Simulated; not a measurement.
# Relaxation around Ti on the Sr site in SrO

Ti on the Sr site in SrO, a crystal with space group Fm3̄m: charge state +1, in a supercell of 54 atoms whose total spin moment was set to 1 μB. The atoms were relaxed with r²SCAN.

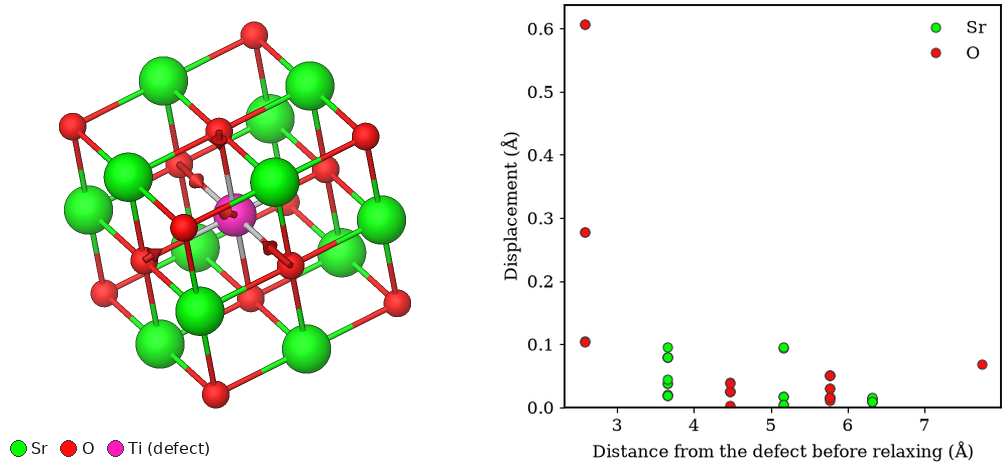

Left: the surroundings of the defect before relaxing, with arrows 2 times as long as the displacements. Right: how far each other atom moves.

The nearest neighbours of the Ti atom are six O. Some of them move toward it and others away: O from 2.58 Å to 2.00–2.93 Å. Ti itself leaves the site's centre by 0.34 Å. The largest displacement of another atom is 0.61 Å; beyond 5.5 Å, half the shortest distance between a defect and its periodic image, no atom moves by more than 0.07 Å.

Measured cost: 7.2 min on 4 threads of Intel Xeon Platinum 8223CL at 3.00GHz (Skylake/Cascade Lake), shared host (relaxation of atoms, r2SCAN, spin-polarised, Sr26TiO27, 54 atoms, charge +1, k-mesh 1×1×1, cutoff 500 eV).
